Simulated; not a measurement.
# Molecular dynamics of C3H10OSi (part 1 of 3)

System: C3H10OSi.
Method: RKS r2SCAN-d4/def2-SVP.

The geometry comes from this level: PBE0-D4/def2-TZVP. Figures and captions count atoms from 1; the log counts them from 0 in places.

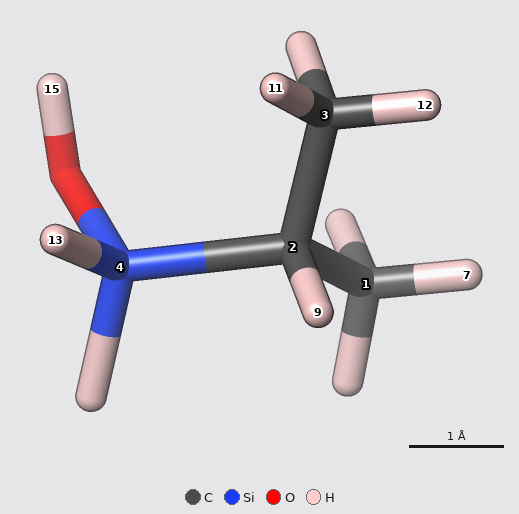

The starting structure (stick view, seen at a tilt; atoms are numbered from 1 in the order of the input). Bond lengths as drawn: C–C 1.53 Å, C–H 1.09 to 1.10 Å, C–Si 1.88 Å, H–O 0.96 Å, H–Si 1.49 Å and O–Si 1.65 Å.

### Input
```yaml
crystal:
  periodic: [false, false, false]
  atoms:
    - {symbol: C, position_ang: [-0.900149, -0.007868, 1.369521]}
    - {symbol: C, position_ang: [0.301742, 0.292668, 0.477513]}
    - {symbol: C, position_ang: [1.194181, -0.935300, 0.312237]}
    - {symbol: Si, position_ang: [-0.227945, 0.975097, -1.187513]}
    - {symbol: O, position_ang: [-1.134936, -0.108097, -2.046791]}
    - {symbol: H, position_ang: [-1.541975, -0.770210, 0.918448]}
    - {symbol: H, position_ang: [-0.579932, -0.384422, 2.346420]}
    - {symbol: H, position_ang: [-1.514344, 0.879841, 1.540176]}
    - {symbol: H, position_ang: [0.895093, 1.092376, 0.943984]}
    - {symbol: H, position_ang: [0.646165, -1.758390, -0.157869]}
    - {symbol: H, position_ang: [2.074500, -0.725688, -0.301703]}
    - {symbol: H, position_ang: [1.546369, -1.300421, 1.282199]}
    - {symbol: H, position_ang: [0.990440, 1.351539, -1.965321]}
    - {symbol: H, position_ang: [-1.099806, 2.163801, -1.007220]}
    - {symbol: H, position_ang: [-0.671203, -0.815527, -2.494879]}
basis:
  gaussian: {orbitals: def2-SVP}
hamiltonian: {xc: {name: r2SCAN}, dispersion: d4}
md: {timestep: 1 fs, n_steps: 50, ensemble: nvt_langevin, temperature: 700, initial_velocities: maxwell_boltzmann, friction: 0.01, seed: 947}
```

Command:
```bash
dft run in.yaml --threads 4 --pin off --events-out ev --progress --plain --max-ram 10444MiB
```

### The program's output
```
Functional definition: r2SCAN
  name "r2SCAN"
  cite "Furness, Kaplan, Ning, Perdew & Sun, J. Phys. Chem. Lett. 11, 8208 (2020) doi:10.1021/acs.jpclett.0c02405"
  cite "Furness, Kaplan, Ning, Perdew & Sun, J. Phys. Chem. Lett. 11, 9248 (2020) doi:10.1021/acs.jpclett.0c03077"
  parent r2scan
  parameter k0 = 0.174
  parameter k1 = 0.065
  parameter a1 = 4.9479
  exchange = r2scan_x(k0 = k0, k1 = k1, a1 = a1)
  correlation = r2scan_c
1393 factors; their error is unknown
mean field evaluation 1: about -13177.1903 eV, gradient 7.5e1 eV
mean field evaluation 2: about -13158.8229 eV, gradient 1.2e2 eV
mean field evaluation 4: about -13189.7110 eV, gradient 6.7e0 eV
mean field evaluation 8: about -13189.8065 eV, gradient 1.4e-1 eV
mean field evaluation 16: about -13189.7315 eV, gradient 2.8e-4 eV
mean field -13189.73148208 eV, -484.7136916455 hartree, gradient 4.3e-5 eV, S^2 0.000000; 0 other end points of the search recorded, 0 dependent functions left out
the calculation of the forces begins
reference -13189.73149322 eV, -484.7136920549 hartree; 25, 25 occupied and 99, 99 virtual orbitals, 1393 factors
md step     0: t =     0.00 fs  T =   653.3 K  F+E_penalty+E_count = -13189.81171041 eV  E_kin = 1.266748 eV  (29 SCF iters)
these checks for a lower state are left out or cut short: starts, cluster_reference, orbital_swaps, neighbouring_geometries, increment
1393 factors; their error is unknown
mean field -13189.64404855 eV, -484.7104785224 hartree, gradient 1.2e-5 eV, S^2 0.000000; 0 other end points of the search recorded, 0 dependent functions left out
the calculation of the forces begins
reference -13189.64405973 eV, -484.7104789332 hartree; 25, 25 occupied and 99, 99 virtual orbitals, 1393 factors
md step     1: t =     1.00 fs  T =   629.2 K  F+E_penalty+E_count = -13189.72418951 eV  E_kin = 1.220038 eV  (29 SCF iters, 3 dispersion substeps)
[... from here on the SCF iterations and repeated set-up lines of each step are left out, up to the last step ...]
md step     2: t =     2.00 fs  T =   532.7 K  F+E_penalty+E_count = -13189.53155806 eV  E_kin = 1.032935 eV  (29 SCF iters, 3 dispersion substeps)
md step     3: t =     3.00 fs  T =   408.2 K  F+E_penalty+E_count = -13189.33959909 eV  E_kin = 0.791514 eV  (30 SCF iters, 3 dispersion substeps)
md step     4: t =     4.00 fs  T =   327.9 K  F+E_penalty+E_count = -13189.21432734 eV  E_kin = 0.635843 eV  (30 SCF iters, 3 dispersion substeps)
md step     5: t =     5.00 fs  T =   267.7 K  F+E_penalty+E_count = -13189.16407729 eV  E_kin = 0.519072 eV  (30 SCF iters, 3 dispersion substeps)
md step     6: t =     6.00 fs  T =   262.4 K  F+E_penalty+E_count = -13189.14742523 eV  E_kin = 0.508846 eV  (30 SCF iters, 3 dispersion substeps)
md step     7: t =     7.00 fs  T =   232.7 K  F+E_penalty+E_count = -13189.12048349 eV  E_kin = 0.451129 eV  (30 SCF iters, 3 dispersion substeps)
md step     8: t =     8.00 fs  T =   255.8 K  F+E_penalty+E_count = -13189.09672290 eV  E_kin = 0.496063 eV  (30 SCF iters, 3 dispersion substeps)
md step     9: t =     9.00 fs  T =   286.1 K  F+E_penalty+E_count = -13189.10784804 eV  E_kin = 0.554682 eV  (30 SCF iters, 3 dispersion substeps)
md step    10: t =    10.00 fs  T =   314.7 K  F+E_penalty+E_count = -13189.17820233 eV  E_kin = 0.610168 eV  (30 SCF iters, 3 dispersion substeps)
md step    11: t =    11.00 fs  T =   389.6 K  F+E_penalty+E_count = -13189.26388704 eV  E_kin = 0.755312 eV  (30 SCF iters, 3 dispersion substeps)
md step    12: t =    12.00 fs  T =   393.0 K  F+E_penalty+E_count = -13189.30706379 eV  E_kin = 0.761943 eV  (30 SCF iters, 3 dispersion substeps)
md step    13: t =    13.00 fs  T =   421.9 K  F+E_penalty+E_count = -13189.32183811 eV  E_kin = 0.817997 eV  (30 SCF iters, 3 dispersion substeps)
md step    14: t =    14.00 fs  T =   470.0 K  F+E_penalty+E_count = -13189.35096974 eV  E_kin = 0.911261 eV  (30 SCF iters, 3 dispersion substeps)
md step    15: t =    15.00 fs  T =   491.5 K  F+E_penalty+E_count = -13189.39463292 eV  E_kin = 0.953045 eV  (30 SCF iters, 3 dispersion substeps)
md step    16: t =    16.00 fs  T =   512.0 K  F+E_penalty+E_count = -13189.43811577 eV  E_kin = 0.992771 eV  (30 SCF iters, 3 dispersion substeps)
md step    17: t =    17.00 fs  T =   529.9 K  F+E_penalty+E_count = -13189.46488770 eV  E_kin = 1.027355 eV  (30 SCF iters, 3 dispersion substeps)
md step    18: t =    18.00 fs  T =   543.8 K  F+E_penalty+E_count = -13189.44511669 eV  E_kin = 1.054446 eV  (30 SCF iters, 3 dispersion substeps)
md step    19: t =    19.00 fs  T =   516.8 K  F+E_penalty+E_count = -13189.40536151 eV  E_kin = 1.002086 eV  (31 SCF iters, 3 dispersion substeps)
md step    20: t =    20.00 fs  T =   539.4 K  F+E_penalty+E_count = -13189.39632037 eV  E_kin = 1.045937 eV  (29 SCF iters, 3 dispersion substeps)
md step    21: t =    21.00 fs  T =   557.5 K  F+E_penalty+E_count = -13189.39261306 eV  E_kin = 1.080907 eV  (30 SCF iters, 3 dispersion substeps)
md step    22: t =    22.00 fs  T =   564.1 K  F+E_penalty+E_count = -13189.34167854 eV  E_kin = 1.093694 eV  (29 SCF iters, 3 dispersion substeps)
md step    23: t =    23.00 fs  T =   503.0 K  F+E_penalty+E_count = -13189.24974500 eV  E_kin = 0.975340 eV  (30 SCF iters, 3 dispersion substeps)
md step    24: t =    24.00 fs  T =   455.1 K  F+E_penalty+E_count = -13189.12640549 eV  E_kin = 0.882386 eV  (31 SCF iters, 3 dispersion substeps)
md step    25: t =    25.00 fs  T =   376.3 K  F+E_penalty+E_count = -13188.96389311 eV  E_kin = 0.729631 eV  (31 SCF iters, 3 dispersion substeps)
md step    26: t =    26.00 fs  T =   282.5 K  F+E_penalty+E_count = -13188.81202008 eV  E_kin = 0.547815 eV  (31 SCF iters, 3 dispersion substeps)
md step    27: t =    27.00 fs  T =   255.7 K  F+E_penalty+E_count = -13188.75590962 eV  E_kin = 0.495872 eV  (31 SCF iters, 3 dispersion substeps)
md step    28: t =    28.00 fs  T =   260.0 K  F+E_penalty+E_count = -13188.79349409 eV  E_kin = 0.504069 eV  (31 SCF iters, 3 dispersion substeps)
md step    29: t =    29.00 fs  T =   275.2 K  F+E_penalty+E_count = -13188.84866822 eV  E_kin = 0.533644 eV  (31 SCF iters, 3 dispersion substeps)
md step    30: t =    30.00 fs  T =   337.7 K  F+E_penalty+E_count = -13188.90331519 eV  E_kin = 0.654691 eV  (31 SCF iters, 3 dispersion substeps)
md step    31: t =    31.00 fs  T =   360.8 K  F+E_penalty+E_count = -13188.97951876 eV  E_kin = 0.699558 eV  (31 SCF iters, 3 dispersion substeps)
md step    32: t =    32.00 fs  T =   434.0 K  F+E_penalty+E_count = -13189.09616826 eV  E_kin = 0.841423 eV  (31 SCF iters, 3 dispersion substeps)
md step    33: t =    33.00 fs  T =   468.3 K  F+E_penalty+E_count = -13189.20552946 eV  E_kin = 0.907978 eV  (31 SCF iters, 3 dispersion substeps)
md step    34: t =    34.00 fs  T =   496.9 K  F+E_penalty+E_count = -13189.25728392 eV  E_kin = 0.963533 eV  (31 SCF iters, 3 dispersion substeps)
md step    35: t =    35.00 fs  T =   511.3 K  F+E_penalty+E_count = -13189.25752812 eV  E_kin = 0.991448 eV  (31 SCF iters, 3 dispersion substeps)
md step    36: t =    36.00 fs  T =   479.9 K  F+E_penalty+E_count = -13189.23108820 eV  E_kin = 0.930510 eV  (31 SCF iters, 3 dispersion substeps)
md step    37: t =    37.00 fs  T =   481.3 K  F+E_penalty+E_count = -13189.21498471 eV  E_kin = 0.933187 eV  (31 SCF iters, 3 dispersion substeps)
md step    38: t =    38.00 fs  T =   487.2 K  F+E_penalty+E_count = -13189.21997538 eV  E_kin = 0.944572 eV  (30 SCF iters, 3 dispersion substeps)
md step    39: t =    39.00 fs  T =   465.4 K  F+E_penalty+E_count = -13189.22196414 eV  E_kin = 0.902404 eV  (30 SCF iters, 3 dispersion substeps)
md step    40: t =    40.00 fs  T =   459.1 K  F+E_penalty+E_count = -13189.19299014 eV  E_kin = 0.890127 eV  (30 SCF iters, 3 dispersion substeps)
md step    41: t =    41.00 fs  T =   459.0 K  F+E_penalty+E_count = -13189.14686089 eV  E_kin = 0.889963 eV  (30 SCF iters, 3 dispersion substeps)
md step    42: t =    42.00 fs  T =   401.7 K  F+E_penalty+E_count = -13189.10659077 eV  E_kin = 0.778812 eV  (30 SCF iters, 3 dispersion substeps)
md step    43: t =    43.00 fs  T =   371.0 K  F+E_penalty+E_count = -13189.11205984 eV  E_kin = 0.719410 eV  (30 SCF iters, 3 dispersion substeps)
md step    44: t =    44.00 fs  T =   424.2 K  F+E_penalty+E_count = -13189.15556301 eV  E_kin = 0.822490 eV  (29 SCF iters, 3 dispersion substeps)
md step    45: t =    45.00 fs  T =   460.1 K  F+E_penalty+E_count = -13189.21150781 eV  E_kin = 0.892057 eV  (30 SCF iters, 3 dispersion substeps)
md step    46: t =    46.00 fs  T =   477.5 K  F+E_penalty+E_count = -13189.22647217 eV  E_kin = 0.925796 eV  (30 SCF iters, 3 dispersion substeps)
md step    47: t =    47.00 fs  T =   450.4 K  F+E_penalty+E_count = -13189.17827990 eV  E_kin = 0.873374 eV  (29 SCF iters, 3 dispersion substeps)
md step    48: t =    48.00 fs  T =   461.8 K  F+E_penalty+E_count = -13189.13007838 eV  E_kin = 0.895326 eV  (30 SCF iters, 3 dispersion substeps)
md step    49: t =    49.00 fs  T =   490.0 K  F+E_penalty+E_count = -13189.10500529 eV  E_kin = 0.950053 eV  (30 SCF iters, 3 dispersion substeps)
these checks for a lower state are left out or cut short: starts, cluster_reference, orbital_swaps, neighbouring_geometries, increment
1393 factors; their error is unknown
mean field -13189.00107232 eV, -484.6868495819 hartree, gradient 1.5e-5 eV, S^2 0.000000; 0 other end points of the search recorded, 0 dependent functions left out
the calculation of the forces begins
reference -13189.00108397 eV, -484.6868500097 hartree; 25, 25 occupied and 99, 99 virtual orbitals, 1393 factors
1393 factors; their error is unknown
mean field evaluation 416: about -13188.6653 eV, gradient 1.3e1 eV
mean field -13189.00107232 eV, -484.6868495819 hartree, gradient 2.3e-5 eV, S^2 0.000000; 1 other end points of the search recorded, 0 dependent functions left out
the calculation of the forces begins
reference -13189.00108397 eV, -484.6868500097 hartree; 25, 25 occupied and 99, 99 virtual orbitals, 1393 factors
md step    50: t =    50.00 fs  T =   482.4 K  F+E_penalty+E_count = -13189.07972559 eV  E_kin = 0.935392 eV  (31 SCF iters, 3 dispersion substeps)
```

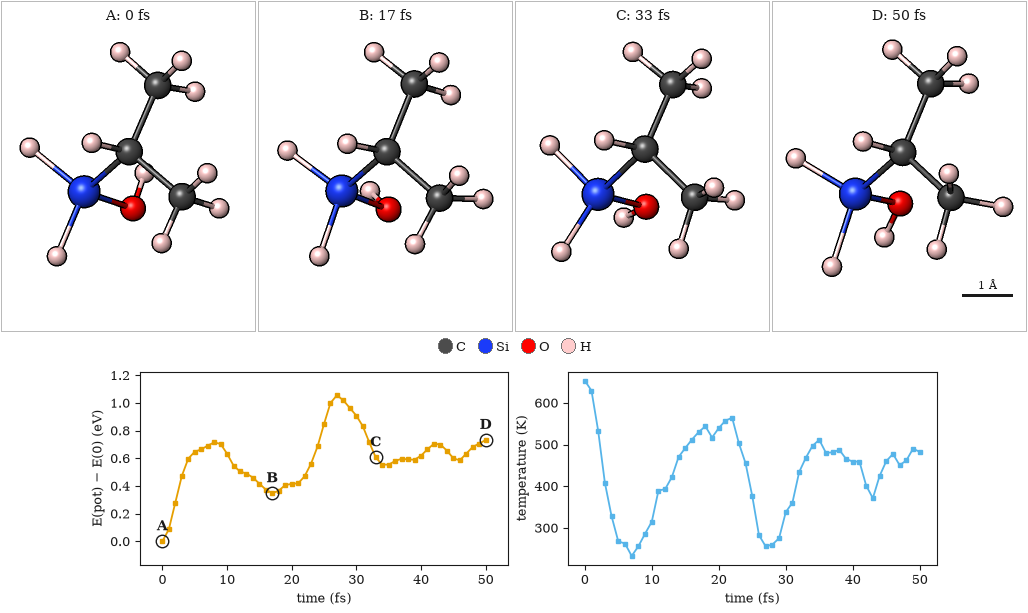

Frames of the molecular dynamics (ball-and-stick, seen at a tilt) above the curves, on which the letters mark them. The trajectory kept here has 51 frames over 50 fs. The temperature starts at 653 K, ranges from 233 to 653 K and averages 420 K over the second half. The potential energy ends 0.732 eV above its first value. After an unweighted best fit of the last frame on the first, the root-mean-square displacement is 0.43 Å, and H15 has moved furthest (1.19 Å).

```
Total energy: -13189.07973723 eV, -484.6897404638 hartree
Atom 0 at    -0.809061    -0.060791     1.619254 Å, force    -0.444849    -0.897021    -0.536124 eV/Å
Atom 1 at     0.224795     0.178191     0.459905 Å, force    -0.310266    -0.630828     0.284150 eV/Å
Atom 2 at     1.146159    -1.042188     0.127139 Å, force     0.219742    -1.019827     1.713539 eV/Å
Atom 3 at    -0.432681     1.062421    -1.044622 Å, force    -1.262394     1.207717     1.003371 eV/Å
Atom 4 at    -1.260755     0.045580    -1.998970 Å, force    -0.475672    -1.482782    -0.954738 eV/Å
Atom 5 at    -1.502889    -0.986822     1.566882 Å, force     1.729872     0.625736    -0.007389 eV/Å
Atom 6 at    -0.149063    -0.000487     2.506753 Å, force    -0.908599    -0.474719     0.347195 eV/Å
Atom 7 at    -1.624559     0.679809     1.674131 Å, force     0.552404     0.684292     0.034387 eV/Å
Atom 8 at     0.904536     0.944054     0.870010 Å, force     0.134502     0.167096     0.046851 eV/Å
Atom 9 at     0.663705    -1.901498    -0.388771 Å, force    -0.227588     0.512499     0.056348 eV/Å
Atom 10 at     2.010581    -0.759259    -0.478190 Å, force     0.150636     0.263718    -0.266987 eV/Å
Atom 11 at     1.619844    -1.541501     1.084551 Å, force    -0.905752     1.063778    -1.321348 eV/Å
Atom 12 at     0.651254     1.718373    -1.713269 Å, force     1.154979     0.475046    -0.624230 eV/Å
Atom 13 at    -1.503401     2.191241    -0.846244 Å, force     0.835776    -0.471721     0.482536 eV/Å
Atom 14 at    -1.866771     0.492919    -2.590108 Å, force    -0.242790    -0.022984    -0.257562 eV/Å
Dipole moment:    -0.030862     0.073905     0.020161 e Å
```

### Trajectory as extended XYZ (Å, eV, eV/Å), 31 of the 51 frames kept, from step=0 to step=50
```
15
Properties=species:S:1:pos:R:3:forces:R:3 step=0 time_fs=0.0 energy=-13189.81171 temperature=653.3
C    -0.9001   -0.0079    1.3695    0.1189   0.0529  -0.0653
C     0.3017    0.2927    0.4775   -0.0767  -0.1003  -0.0481
C     1.1942   -0.9353    0.3122   -0.0565   0.1275   0.0275
Si   -0.2279    0.9751   -1.1875    0.2035   0.3876   0.1182
O    -1.1349   -0.1081   -2.0468   -0.4960  -0.2269  -0.1680
H    -1.5420   -0.7702    0.9184   -0.1910  -0.2164  -0.1388
H    -0.5799   -0.3844    2.3464    0.0732  -0.1078   0.2811
H    -1.5143    0.8798    1.5402   -0.1841   0.2441   0.0583
H     0.8951    1.0924    0.9440    0.1757   0.2333   0.1385
H     0.6462   -1.7584   -0.1579   -0.1603  -0.2329  -0.1515
H     2.0745   -0.7257   -0.3017    0.2616   0.0446  -0.1679
H     1.5464   -1.3004    1.2822    0.1099  -0.1193   0.2675
H     0.9904    1.3515   -1.9653    0.1351   0.0552  -0.0518
H    -1.0998    2.1638   -1.0072   -0.0490   0.0951   0.0409
H    -0.6712   -0.8155   -2.4949    0.1358  -0.2366  -0.1407
15
Properties=species:S:1:pos:R:3:forces:R:3 step=2 time_fs=2.0 energy=-13189.53156 temperature=532.7
C    -0.8938   -0.0021    1.3716    0.0797   0.0901   0.6994
C     0.3017    0.2902    0.4724    0.0834   0.6679   0.2946
C     1.1889   -0.9306    0.3051    1.3120  -0.4774  -1.4092
Si   -0.2261    0.9610   -1.1871   -0.3899   0.5790   0.9496
O    -1.1423   -0.0898   -2.0375   -0.7980  -0.7430  -0.3994
H    -1.5719   -0.7520    0.9901   -0.1526  -0.8523  -0.4356
H    -0.4943   -0.3469    2.3397   -0.2833  -0.1244   0.1337
H    -1.5784    0.8317    1.5769    0.3233   0.5040  -0.0430
H     0.8798    1.1019    1.0035   -0.1293  -0.4186  -0.5188
H     0.7031   -1.8041   -0.1898   -0.2483   0.4215   0.1784
H     2.1129   -0.7449   -0.3522   -0.9932   0.0611   0.7885
H     1.5711   -1.3146    1.2475    0.1532  -0.1081   0.5928
H     0.8759    1.3986   -1.9746    1.4424   0.2635  -0.7872
H    -1.0735    2.1283   -1.0545   -0.5419   0.7144   0.3751
H    -0.6252   -0.7047   -2.5484    0.1424  -0.5777  -0.4191
```

The run behind this (15 atoms in its input) needed 99 s of wall time on 4 threads of Arm Neoverse V2. The host was shared, so the time is rough. The program was a development build.
